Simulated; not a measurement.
# Direct or indirect: HfS2 (P-3m1)

Space group P-3m1 (No. 164). a = 3.640 Å, b = 3.640 Å, c = 6.056 Å, α = 90.00°, β = 90.00°, γ = 120.00°
```csv
atom,site,symmetry,x,y,z
Hf,1a,-3m.,0.0000,0.0000,0.0000
S,2d,3m.,0.3333,0.6667,0.2360
```

Method: LDA, independent particles, without spin-orbit coupling, line width 0.1 eV (Gaussian). The band structure gives a fundamental gap of 1.02 eV. The spectrum of vertical transitions near the edge:

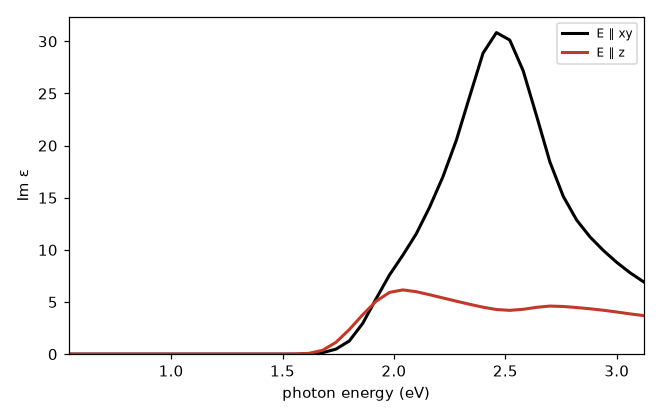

Is the gap direct or indirect, and about where do vertical transitions set in?

Indirect, by the band path, whose least direct gap is 1.83 eV. The curves fit this: they stay near zero above 1.02 eV and rise only from about 1.8 eV, though a forbidden direct transition would look alike. Lines are broadened by 0.1 eV, which spreads the edge, and phonons, which would give weak absorption from the fundamental gap up, are left out.

Wall times of the underlying runs (LDA, HfS2, 3 atoms, k-mesh 8×8×4, cutoff 420 eV), all on 4 threads of Intel Xeon at 2.50GHz (Skylake/Cascade Lake), shared host:

| run | dense mesh | wall time |
| --- | --- | --- |
| SCF and bands | – | 3.5 s |
| SCF and optical response | 9×9×4 | 77 s |

[Logs are printed without paths, hosts, clocks, repeated set-up lines and the standing remarks that a program may print on its own settings, such as how far it seeks lower states.]
